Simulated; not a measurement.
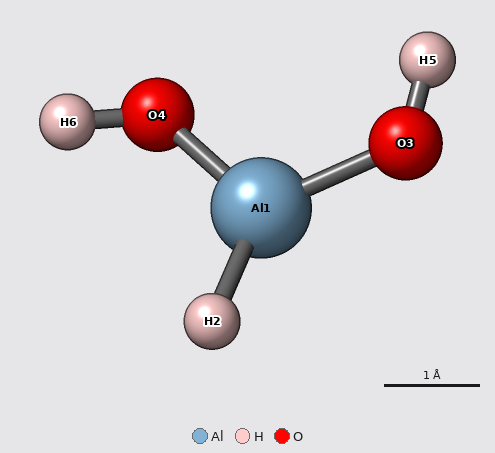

Fig. 1: The input geometry (ball-and-stick view, seen at a tilt; atoms are numbered from 1 in the order of the input). Sticks mark near contacts.

**Geometry relaxation of AlH3O2**

AlH3O2, computed with RKS PBE0-D4/def2-TZVP.

Figures and captions count atoms from 1; the log counts them from 0 in places.

The input:
```yaml
crystal:
  periodic: [false, false, false]
  atoms:
    - {symbol: Al, position_ang: [0.117192, -1.060992, 0.479699]}
    - {symbol: H, position_ang: [1.507787, -1.665015, 0.030251]}
    - {symbol: O, position_ang: [-0.027765, -0.507496, 2.088316]}
    - {symbol: O, position_ang: [-1.332556, -1.474718, -0.334120]}
    - {symbol: H, position_ang: [-0.886617, -0.410485, 2.496170]}
    - {symbol: H, position_ang: [-1.362048, -2.154000, -1.004570]}
basis:
  gaussian: {orbitals: def2-TZVP}
hamiltonian: {xc: pbe0, dispersion: d4}
relax: {f_tol: 0.005, max_steps: 200}
```

Machine: 8 threads of Arm Neoverse V1, 23 GiB of memory available, shared host.

Command:
```bash
dft run in.yaml --threads 8 --pin off --events-out ev --progress --plain --max-ram 19148MiB
```

Output:
```
Functional definition: PBE0
  name "PBE0"
  cite "Adamo & Barone, J. Chem. Phys. 110, 6158 (1999) doi:10.1063/1.478522"
  cite "Perdew, Burke & Ernzerhof, Phys. Rev. Lett. 77, 3865 (1996) doi:10.1103/PhysRevLett.77.3865"
  parent pbe
  parameter a = 0.25
  parameter kappa = 0.804
  parameter beta = 0.06672455060314922
  exchange = (1 - a)*pbe_x(kappa = kappa, mu = beta*pi^2/3) + a*exact_x
  correlation = pbe_c(beta = beta)
713 factors; their error is unknown
mean field evaluation 1: about -10727.1699 eV, gradient 7.9e1 eV
mean field evaluation 2: about -10702.1726 eV, gradient 1.4e2 eV
mean field evaluation 4: about -10737.1232 eV, gradient 1.4e0 eV
mean field evaluation 8: about -10737.1275 eV, gradient 5.4e-2 eV
mean field evaluation 16: about -10737.1487 eV, gradient 3.1e-5 eV
mean field -10737.14868900 eV, -394.5829364198 hartree, gradient 3.1e-5 eV, S^2 0.000000; 0 other end points of the search recorded, 0 dependent functions left out
the calculation of the forces begins
reference -10737.14871778 eV, -394.5829374776 hartree; 16, 16 occupied and 101, 101 virtual orbitals, 713 factors
relax step   1: F+E_penalty+E_count = -10737.20766896 eV  Δ(F+E_penalty+E_count) = +0.000e0 eV  max|allowed force component| = 9.055e-1 eV/Å  Δτ_max = 0.0000 Å  (24 SCF iters, accepted)
these checks for a lower state are left out or cut short: starts, cluster_reference, orbital_swaps, neighbouring_geometries, increment
713 factors; their error is unknown
mean field -10737.24178277 eV, -394.5863575531 hartree, gradient 2.1e-5 eV, S^2 0.000000; 0 other end points of the search recorded, 0 dependent functions left out
the calculation of the forces begins
reference -10737.24181168 eV, -394.5863586152 hartree; 16, 16 occupied and 101, 101 virtual orbitals, 713 factors
relax step   2: F+E_penalty+E_count = -10737.30053635 eV  Δ(F+E_penalty+E_count) = -9.287e-2 eV  max|allowed force component| = 5.223e-1 eV/Å  Δτ_max = 0.1971 Å  (26 SCF iters, accepted)
these checks for a lower state are left out or cut short: starts, cluster_reference, orbital_swaps, neighbouring_geometries, increment
713 factors; their error is unknown
mean field -10737.25268782 eV, -394.5867583060 hartree, gradient 2.0e-5 eV, S^2 0.000000; 0 other end points of the search recorded, 0 dependent functions left out
the calculation of the forces begins
reference -10737.25271628 eV, -394.5867593521 hartree; 16, 16 occupied and 101, 101 virtual orbitals, 713 factors
relax step   3: F+E_penalty+E_count = -10737.31191737 eV  Δ(F+E_penalty+E_count) = -1.138e-2 eV  max|allowed force component| = 9.107e-1 eV/Å  Δτ_max = 0.1130 Å  (28 SCF iters, accepted)
these checks for a lower state are left out or cut short: starts, cluster_reference, orbital_swaps, neighbouring_geometries, increment
713 factors; their error is unknown
mean field evaluation 32: about -10737.2476 eV, gradient 9.6e-3 eV
mean field -10737.26854966 eV, -394.5873412179 hartree, gradient 1.1e-5 eV, S^2 0.000000; 0 other end points of the search recorded, 0 dependent functions left out
the calculation of the forces begins
reference -10737.26857833 eV, -394.5873422715 hartree; 16, 16 occupied and 101, 101 virtual orbitals, 713 factors
relax step   4: F+E_penalty+E_count = -10737.32770600 eV  Δ(F+E_penalty+E_count) = -1.579e-2 eV  max|allowed force component| = 6.187e-1 eV/Å  Δτ_max = 0.0387 Å  (29 SCF iters, accepted)
these checks for a lower state are left out or cut short: starts, cluster_reference, orbital_swaps, neighbouring_geometries, increment
713 factors; their error is unknown
mean field -10737.28357822 eV, -394.5878935074 hartree, gradient 1.2e-5 eV, S^2 0.000000; 0 other end points of the search recorded, 0 dependent functions left out
the calculation of the forces begins
reference -10737.28360694 eV, -394.5878945629 hartree; 16, 16 occupied and 101, 101 virtual orbitals, 713 factors
relax step   5: F+E_penalty+E_count = -10737.34253538 eV  Δ(F+E_penalty+E_count) = -1.483e-2 eV  max|allowed force component| = 6.308e-2 eV/Å  Δτ_max = 0.0775 Å  (29 SCF iters, accepted)
these checks for a lower state are left out or cut short: starts, cluster_reference, orbital_swaps, neighbouring_geometries, increment
713 factors; their error is unknown
mean field -10737.28461362 eV, -394.5879315578 hartree, gradient 1.1e-5 eV, S^2 0.000000; 0 other end points of the search recorded, 0 dependent functions left out
the calculation of the forces begins
reference -10737.28464238 eV, -394.5879326144 hartree; 16, 16 occupied and 101, 101 virtual orbitals, 713 factors
relax step   6: F+E_penalty+E_count = -10737.34362176 eV  Δ(F+E_penalty+E_count) = -1.086e-3 eV  max|allowed force component| = 2.098e-2 eV/Å  Δτ_max = 0.0119 Å  (28 SCF iters, accepted)
these checks for a lower state are left out or cut short: starts, cluster_reference, orbital_swaps, neighbouring_geometries, increment
713 factors; their error is unknown
mean field -10737.28466942 eV, -394.5879336081 hartree, gradient 1.1e-5 eV, S^2 0.000000; 0 other end points of the search recorded, 0 dependent functions left out
the calculation of the forces begins
reference -10737.28469817 eV, -394.5879346648 hartree; 16, 16 occupied and 101, 101 virtual orbitals, 713 factors
relax step   7: F+E_penalty+E_count = -10737.34369639 eV  Δ(F+E_penalty+E_count) = -7.463e-5 eV  max|allowed force component| = 3.409e-3 eV/Å  Δτ_max = 0.0066 Å  (29 SCF iters, accepted)
713 factors; their error is unknown
mean field evaluation 64: about -10737.2592 eV, gradient 1.7e0 eV
```

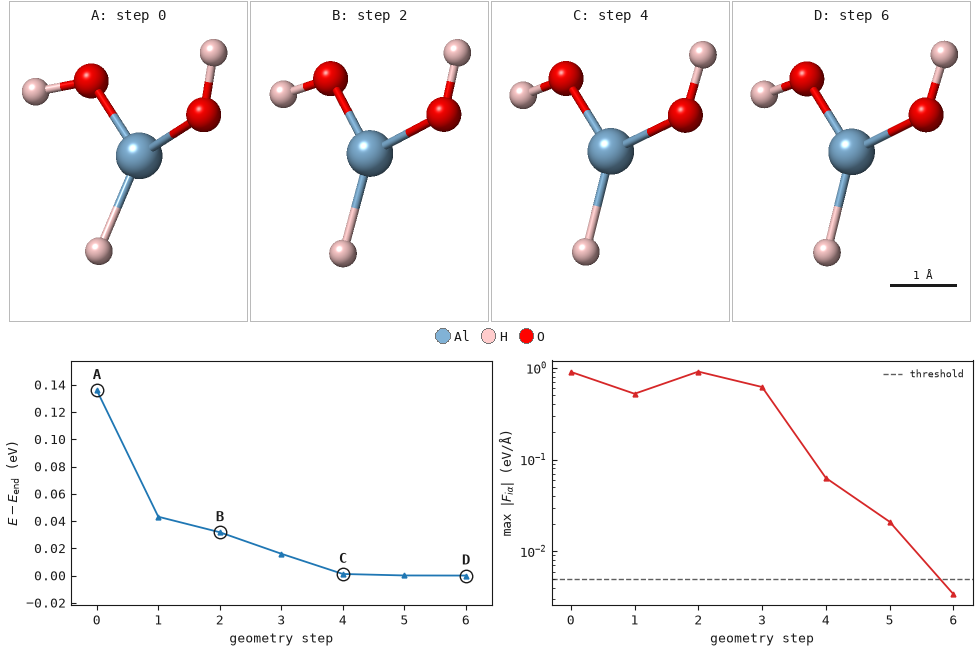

Fig. 2: Frames of the relaxation (ball-and-stick view, seen at a tilt) above the curves, on which the letters mark them (the first geometry is step 0 here and step 1 in the log).

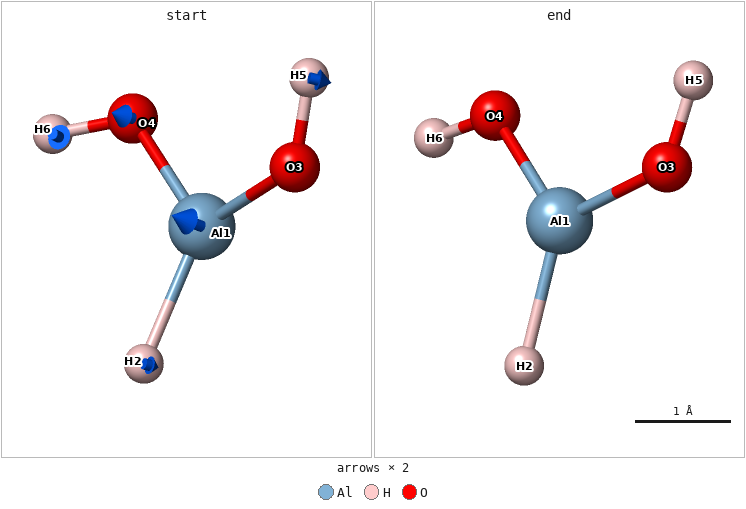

Fig. 3: Before (left) and after (right) the relaxation, at one scale (ball-and-stick view, seen at a tilt). The blue arrows give the displacements, magnified 2 times. The atom that moves furthest after the best rigid fit is Al1 (0.21 Å). Largest moves by element: Al 0.21 Å, H 0.18 Å, O 0.15 Å. Among the contacts that change: Al1–O3 1.707 → 1.688 Å, Al1–H2 1.581 → 1.571 Å. Among the angles that change: Al1–O3–H5 120.7° → 123.3°. Over 6 geometry steps the energy falls by 0.136 eV. Largest force component: 0.91 eV/Å at the start, 0.0034 eV/Å at the end. (Atoms are counted from 1 in the order of the input.)

```
mean field -10737.28466942 eV, -394.5879336081 hartree, gradient 6.1e-5 eV, S^2 0.000000; 1 other end points of the search recorded, 0 dependent functions left out
the calculation of the forces begins
reference -10737.28469817 eV, -394.5879346648 hartree; 16, 16 occupied and 101, 101 virtual orbitals, 713 factors
Total energy: -10737.34372514 eV, -394.5901038661 hartree
Atom 0 at     0.089072    -1.253762     0.570045 Å, force     0.003409     0.001326     0.003212 eV/Å
Atom 1 at     1.518430    -1.578569     0.003879 Å, force    -0.001661    -0.000975    -0.002132 eV/Å
Atom 2 at    -0.028564    -0.513741     2.083109 Å, force     0.000755     0.000264     0.000319 eV/Å
Atom 3 at    -1.339635    -1.611717    -0.267349 Å, force    -0.000025    -0.001695    -0.003246 eV/Å
Atom 4 at    -0.861708    -0.285852     2.492289 Å, force    -0.001830     0.000813     0.001619 eV/Å
Atom 5 at    -1.361603    -2.029065    -1.126228 Å, force    -0.000647     0.000267     0.000227 eV/Å
Dipole moment:    -0.151444    -0.099417    -0.215014 e Å
```

Trajectory as extended XYZ (Å, eV, eV/Å), 7 frames, from step=1 to step=7:
```
6
Properties=species:S:1:pos:R:3:forces:R:3 step=1 energy=-10737.20767
Al    0.1172   -1.0610    0.4797   -0.4280  -0.9055   0.5534
H     1.5078   -1.6650    0.0303   -0.0255   0.3602  -0.1065
O    -0.0278   -0.5075    2.0883    0.1436   0.1159  -0.5292
O    -1.3326   -1.4747   -0.3341    0.3406   0.2991   0.1995
H    -0.8866   -0.4105    2.4962   -0.0554   0.0693   0.0076
H    -1.3620   -2.1540   -1.0046    0.0249   0.0609  -0.1249
6
Properties=species:S:1:pos:R:3:forces:R:3 step=2 energy=-10737.30054
Al    0.1088   -1.2406    0.5604   -0.2439   0.3024   0.0971
H     1.5552   -1.5958   -0.0096   -0.2994   0.0285   0.1580
O    -0.0328   -0.4819    2.0905    0.0951  -0.3548  -0.5223
O    -1.3340   -1.4727   -0.3409    0.4495  -0.1374   0.3322
H    -0.8908   -0.3580    2.4955   -0.0007   0.0523  -0.0207
H    -1.3904   -2.1236   -1.0401   -0.0005   0.1091  -0.0443
6
Properties=species:S:1:pos:R:3:forces:R:3 step=3 energy=-10737.31192
Al    0.1151   -1.2509    0.5716    0.1747   0.1067   0.0208
H     1.5202   -1.5970   -0.0400    0.0174  -0.0210   0.0427
O    -0.0364   -0.5183    2.0801    0.1180   0.0510   0.1632
O    -1.3374   -1.5262   -0.2414   -0.0996   0.3025   0.5752
H    -0.9143   -0.3398    2.4127   -0.0522   0.0635   0.1087
H    -1.3313   -2.0405   -1.0272   -0.1582  -0.5027  -0.9107
6
Properties=species:S:1:pos:R:3:forces:R:3 step=4 energy=-10737.32771
Al    0.1104   -1.2385    0.5694    0.0534   0.0143   0.0325
H     1.5169   -1.5976   -0.0280    0.0316   0.0027   0.0149
O    -0.0281   -0.5154    2.0874   -0.0634   0.0657   0.1196
O    -1.3435   -1.5410   -0.2424   -0.0285  -0.4254  -0.6187
H    -0.9028   -0.3302    2.4336    0.1057   0.0233   0.0370
H    -1.3369   -2.0500   -1.0643   -0.0986   0.3193   0.4148
6
Properties=species:S:1:pos:R:3:forces:R:3 step=5 energy=-10737.34253
Al    0.0813   -1.2506    0.5721    0.0507  -0.0154  -0.0227
H     1.5079   -1.5790    0.0039    0.0113  -0.0084  -0.0182
O    -0.0189   -0.5116    2.0875   -0.0631  -0.0051  -0.0164
O    -1.3472   -1.6072   -0.2690    0.0254   0.0060   0.0231
H    -0.8600   -0.2914    2.4853   -0.0006   0.0233   0.0450
H    -1.3471   -2.0330   -1.1242   -0.0237  -0.0004  -0.0107
6
Properties=species:S:1:pos:R:3:forces:R:3 step=6 energy=-10737.34362
Al    0.0863   -1.2536    0.5695   -0.0036   0.0082   0.0166
H     1.5154   -1.5792    0.0032   -0.0019  -0.0021  -0.0053
O    -0.0278   -0.5129    2.0829   -0.0163  -0.0012  -0.0013
O    -1.3431   -1.6116   -0.2683    0.0210  -0.0021  -0.0017
H    -0.8597   -0.2853    2.4956    0.0126  -0.0030  -0.0075
H    -1.3551   -2.0301   -1.1271   -0.0118   0.0003  -0.0008
6
Properties=species:S:1:pos:R:3:forces:R:3 step=7 energy=-10737.34370
Al    0.0891   -1.2538    0.5700    0.0034   0.0013   0.0032
H     1.5184   -1.5786    0.0039   -0.0017  -0.0010  -0.0021
O    -0.0286   -0.5137    2.0831    0.0008   0.0003   0.0003
O    -1.3396   -1.6117   -0.2673    0.0000  -0.0017  -0.0032
H    -0.8617   -0.2859    2.4923   -0.0018   0.0008   0.0016
H    -1.3616   -2.0291   -1.1262   -0.0006   0.0003   0.0002
```

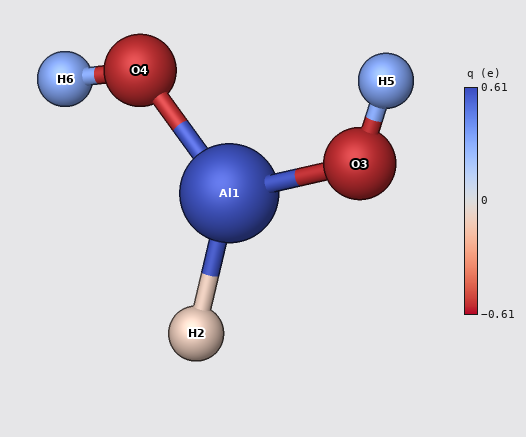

Fig. 4: Mulliken charges, as the colour of each atom (ball-and-stick view, seen at a tilt; atoms are numbered from 1 in the order of the input; Mulliken charges depend strongly on the basis). By element: Al +0.58, H −0.10 to +0.32 and O −0.56 e.

Key numbers:

| quantity | value |
| --- | --- |
| outcome | converged |
| total energy | −10737.3437 eV |
| mean-field energy | −10737.2847 eV |
| dispersion energy | −0.0590 eV |
| SCF solution under orbital rotations | stable |
| largest force (length of the vector) at the end | 0.005 eV/Å |
| dipole moment | 1.35 D |
| wall time | 3.6 s (CPU time 23 s) |
| peak memory | 0.58 GiB |
